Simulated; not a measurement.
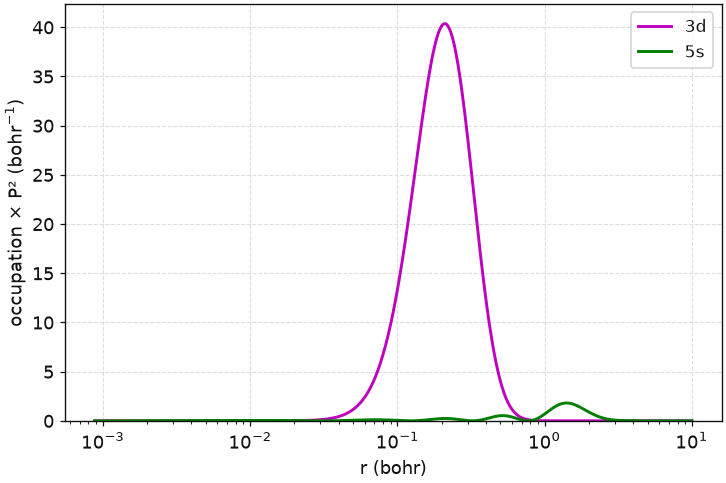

La⁺ (Z = 57, 56 electrons) in the configuration [Xe] 5d2. Theory: scalar-relativistic Kohn-Sham, PBE, spin-unpolarised, spherical densities, finite nucleus (computed with the in-house radial solver).

```
Z 57
configuration [Xe] 5d2
relativity scalar-relativistic
functional pbe,pbe
spin unpolarised
nucleus finite rms 4.855 fm
c 137.035999084
```

The plot shows the radial probability densities P² of 3d and 5s, each times its occupation.

### Describe it and give its main numbers.

3d: outer maximum at 0.210 bohr, ⟨r⟩ = 0.260 bohr, 0 nodes, eigenvalue −825.2 eV; 5s: outer maximum at 1.41 bohr, ⟨r⟩ = 1.56 bohr, 4 nodes, eigenvalue −42.7 eV.

Cost: the run behind this took 0.11 s (wall time) on one thread (processor not recorded).
